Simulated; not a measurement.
# Preparing GaP (F-43m) as a host crystal, part 2 of 2

Aim: the runs on the perfect crystal GaP (F-43m) that a defect calculation needs first.

Plane-wave PAW DFT, r2SCAN; relaxation of the host's cell and atoms; PAW set soft_1 (the session's first sound run).

So far. Step 3 (Dielectric tensors of the host): The electronic dielectric tensor is isotropic, 10.68. The static dielectric tensor is isotropic, 12.72.

### 5. Defect free supercell at the zone centre

Level of this step: plane-wave PAW DFT, r2SCAN; single point of the defect-free host, a test of the k-point sampling; PAW set soft_1.

System of this step: GaP (F-43m). The cell holds 54 atoms: 27 Ga and 27 P. Cell: a = 11.565 Å, b = 11.565 Å, c = 11.565 Å, α = 60.0°, β = 60.0°, γ = 60.0°.

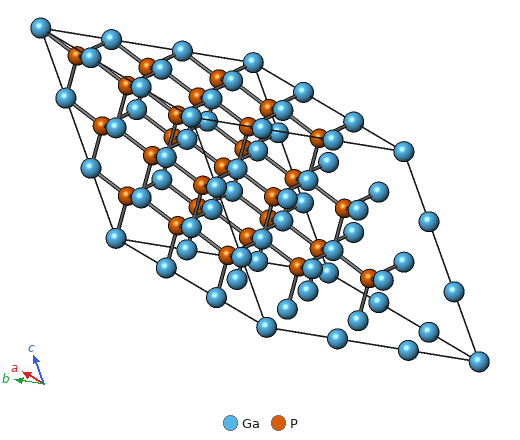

The cell of this step (gallium blue, phosphorus orange). Bonds to atoms that aren't drawn are left out. Some periodic images of atoms are drawn too.

pristine.sampling_gamma/input.yaml reads:

```yaml
crystal:
  lattice:
    - [0.0, 8.1774375, 8.1774375]
    - [8.1774375, 0.0, 8.1774375]
    - [8.1774375, 8.1774375, 0.0]
  atoms:
    - { symbol: Ga, position: [0.0, 0.0, 0.0] }
    - { symbol: P, position: [0.25, 0.25, 0.25] }
    - { symbol: Ga, position: [0.0, 0.0, 0.3333333333] }
    - { symbol: P, position: [0.25, 0.25, 0.5833333333] }
    - { symbol: Ga, position: [0.0, 0.0, 0.6666666667] }
    - { symbol: P, position: [0.25, 0.25, 0.9166666667] }
    - { symbol: Ga, position: [0.0, 0.3333333333, 0.0] }
    - { symbol: P, position: [0.25, 0.5833333333, 0.25] }
    - { symbol: Ga, position: [0.0, 0.3333333333, 0.3333333333] }
    - { symbol: P, position: [0.25, 0.5833333333, 0.5833333333] }
    - { symbol: Ga, position: [0.0, 0.3333333333, 0.6666666667] }
    - { symbol: P, position: [0.25, 0.5833333333, 0.9166666667] }
    - { symbol: Ga, position: [0.0, 0.6666666667, 0.0] }
    - { symbol: P, position: [0.25, 0.9166666667, 0.25] }
    - { symbol: Ga, position: [0.0, 0.6666666667, 0.3333333333] }
    - { symbol: P, position: [0.25, 0.9166666667, 0.5833333333] }
    - { symbol: Ga, position: [0.0, 0.6666666667, 0.6666666667] }
    - { symbol: P, position: [0.25, 0.9166666667, 0.9166666667] }
    - { symbol: Ga, position: [0.3333333333, 0.0, 0.0] }
    - { symbol: P, position: [0.5833333333, 0.25, 0.25] }
    - { symbol: Ga, position: [0.3333333333, 0.0, 0.3333333333] }
    - { symbol: P, position: [0.5833333333, 0.25, 0.5833333333] }
    - { symbol: Ga, position: [0.3333333333, 0.0, 0.6666666667] }
    - { symbol: P, position: [0.5833333333, 0.25, 0.9166666667] }
    - { symbol: Ga, position: [0.3333333333, 0.3333333333, 0.0] }
    - { symbol: P, position: [0.5833333333, 0.5833333333, 0.25] }
    - { symbol: Ga, position: [0.3333333333, 0.3333333333, 0.3333333333] }
    - { symbol: P, position: [0.5833333333, 0.5833333333, 0.5833333333] }
    - { symbol: Ga, position: [0.3333333333, 0.3333333333, 0.6666666667] }
    - { symbol: P, position: [0.5833333333, 0.5833333333, 0.9166666667] }
    - { symbol: Ga, position: [0.3333333333, 0.6666666667, 0.0] }
    - { symbol: P, position: [0.5833333333, 0.9166666667, 0.25] }
    - { symbol: Ga, position: [0.3333333333, 0.6666666667, 0.3333333333] }
    - { symbol: P, position: [0.5833333333, 0.9166666667, 0.5833333333] }
    - { symbol: Ga, position: [0.3333333333, 0.6666666667, 0.6666666667] }
    - { symbol: P, position: [0.5833333333, 0.9166666667, 0.9166666667] }
    - { symbol: Ga, position: [0.6666666667, 0.0, 0.0] }
    - { symbol: P, position: [0.9166666667, 0.25, 0.25] }
    - { symbol: Ga, position: [0.6666666667, 0.0, 0.3333333333] }
    - { symbol: P, position: [0.9166666667, 0.25, 0.5833333333] }
    - { symbol: Ga, position: [0.6666666667, 0.0, 0.6666666667] }
    - { symbol: P, position: [0.9166666667, 0.25, 0.9166666667] }
    - { symbol: Ga, position: [0.6666666667, 0.3333333333, 0.0] }
    - { symbol: P, position: [0.9166666667, 0.5833333333, 0.25] }
    - { symbol: Ga, position: [0.6666666667, 0.3333333333, 0.3333333333] }
    - { symbol: P, position: [0.9166666667, 0.5833333333, 0.5833333333] }
    - { symbol: Ga, position: [0.6666666667, 0.3333333333, 0.6666666667] }
    - { symbol: P, position: [0.9166666667, 0.5833333333, 0.9166666667] }
    - { symbol: Ga, position: [0.6666666667, 0.6666666667, 0.0] }
    - { symbol: P, position: [0.9166666667, 0.9166666667, 0.25] }
    - { symbol: Ga, position: [0.6666666667, 0.6666666667, 0.3333333333] }
    - { symbol: P, position: [0.9166666667, 0.9166666667, 0.5833333333] }
    - { symbol: Ga, position: [0.6666666667, 0.6666666667, 0.6666666667] }
    - { symbol: P, position: [0.9166666667, 0.9166666667, 0.9166666667] }
basis:
  ecutwfc: 500
  xc_grid: 2
hamiltonian:
  xc: r2scan
  pseudopotentials: { kind: paw, paw: { folder: soft_1 } }
kpoints:
  mp_grid: { grid: [1, 1, 1] }
scf:
  occupations: { method: fermi_dirac, width: 0.01 }
  max_iter: 100
  lower_state_search: "off"
checkpoint:
  write: "../pristine.sampling_gamma.run"
  compress: false
  write_wavefunctions: false
  write_every: 100000
```

On the command line:

```console
dft run input.yaml --threads 32 --pin off --max-ram 84787MiB --backend cuda --events-out ev --progress --plain --runs-dir out --max-vram 78GiB
```

Numbers of over 12 decimals in the logs are rounded to 6 here.

What it wrote:

```text
[...]
GPU FFT provider: cuFFT
GPU libraries: cuBLAS 13.8.1, cuFFT 12.4.0, cuSOLVER 12.3.2
[...]
Crystal: 54 atoms, lattice volume = 1093.658 Å³
Basis set: ecut = 500 eV, 27725 PW (Γ), exchange–correlation on 180×180×180 points (8 copies of the dense FFT grid, shifted against one another)
Bands: 297, of which v1, the nominal top of the filled ones, is band 243 counted from 1 (242 counted from 0)
Symmetry: 648 space group operations
[...]
k-points: 1
[...]
GPU buffer pool allocated for 729000 grid points (all kernels)
[...]
SCF iter   1: F=-122846.695817 eV  HF=-122850.954156 eV  |Δ(HF+E_count)|=         —  Δρ=5.49e-2  dr2=2.37e1  dr2_τ=5.97e-1  Hψ=1145
[...]
SCF iter   3: F=-122850.164891 eV  HF=-122850.164910 eV  |Δ(HF+E_count)|=   4.66e-1  Δρ=3.63e-3  dr2=2.19e-1  dr2_τ=3.50e-3  Hψ=370
automatic band count: iteration 3 solves 281 bands in place of 297: the levels show a gap, and the empty bands left out lie too high to hold charge; the band table lists the bands solved (type scf.n_extra_bands for more)
SCF iter   4: F=-122850.183958 eV  HF=-122850.188562 eV  |Δ(HF+E_count)|=   2.37e-2  Δρ=1.80e-3  dr2=1.71e-2  dr2_τ=2.61e-4  Hψ=535
[...]
SCF iter   9: F=-122850.189170 eV  HF=-122850.189170 eV  |Δ(HF+E_count)|=   2.06e-7  Δρ=1.17e-6  dr2=2.51e-8  dr2_τ=2.36e-10  Hψ=753
SCF 1 converged in 9 iterations: F = -122850.189170 eV  dr2 = 2.51e-8
[...]
SCF converged after 9 iterations
Free energy (F): -122850.189170 eV
[...]
Internal energy: -122850.189170 eV  (E = F + TS)
E sigma→0 (E₀):  -122850.189170 eV
Fermi energy:    7.954454 eV
[...]
```

Wall time 1.4 s (1 × NVIDIA GB200 with 32 threads of Arm Neoverse V2, shared host); peak memory 1.2 GiB.

### 6. Defect free supercell at the quarter point

The supercell is run at one point off the zone centre, to see how far that sampling misses the dense mesh.

pristine.sampling_quarter/input.yaml, as its differences from pristine.sampling_gamma/input.yaml of step 5:

```diff
@@ -67,3 +67,3 @@
 kpoints:
-  mp_grid: { grid: [1, 1, 1] }
+  mp_grid: { grid: [1, 1, 1], shift: [0.25, 0.25, 0.25] }
 scf:
@@ -73,3 +73,3 @@
 checkpoint:
-  write: "../pristine.sampling_gamma.run"
+  write: "../pristine.sampling_quarter.run"
   compress: false
```

What it wrote:

```text
[...]
GPU FFT provider: cuFFT
GPU libraries: cuBLAS 13.8.1, cuFFT 12.4.0, cuSOLVER 12.3.2
[...]
Crystal: 54 atoms, lattice volume = 1093.658 Å³
Basis set: ecut = 500 eV, 27725 PW (Γ), exchange–correlation on 180×180×180 points (8 copies of the dense FFT grid, shifted against one another)
Bands: 297, of which v1, the nominal top of the filled ones, is band 243 counted from 1 (242 counted from 0)
Symmetry: 162 space group operations
k-points: 1
[...]
GPU buffer pool allocated for 729000 grid points (all kernels)
[...]
SCF iter   1: F=-122854.427003 eV  HF=-122857.483198 eV  |Δ(HF+E_count)|=         —  Δρ=5.22e-2  dr2=2.05e1  dr2_τ=5.16e-1  Hψ=1156
[...]
SCF iter   9: F=-122857.216440 eV  HF=-122857.216440 eV  |Δ(HF+E_count)|=   1.77e-7  Δρ=8.58e-7  dr2=1.29e-8  dr2_τ=1.05e-10  Hψ=910
SCF 1 converged in 9 iterations: F = -122857.216440 eV  dr2 = 1.29e-8
[...]
SCF converged after 9 iterations
Free energy (F): -122857.216440 eV
[...]
Internal energy: -122857.216440 eV  (E = F + TS)
E sigma→0 (E₀):  -122857.216440 eV
Fermi energy:    7.909686 eV
[...]
```

Run time: 1.4 s. Hardware: 1 × NVIDIA GB200 with 32 threads; peak memory 1.4 GiB.

### 7. What came out

- primitive cell vectors, lengths: 3.855, 3.855, 3.855 Å
- electronic dielectric constant: 10.68
- static dielectric constant: 12.72
- gap on the k-mesh of the response run (PBEsol): 1.52 eV
- energy an atom at the zone centre alone less that on the dense mesh: 0.242 eV
- energy an atom at one point at (¼, ¼, ¼) less that on the dense mesh: 0.112 eV

The k-mesh can miss the band edges, so this gap is an upper bound at this level. All at zero temperature.

[Logs are printed without paths, hosts, clocks, repeated set-up lines and the standing remarks that a program may print on its own settings, such as how far it seeks lower states.]

[Hosts, paths, dates, database ids (printed as entryN), source tags and the programs' standing remarks are cut or masked in the printed files.]

[Runs of the host that timed out are not shown.]

[For some hosts the program warned that the k-mesh of the response run may be too coarse for force constants and the static dielectric constant; such warnings are not always shown.]

[The program warned that the k-mesh of a response run behind this text may be too coarse: force constants, and the static dielectric constant and all else formed from them, are not shown converged.]
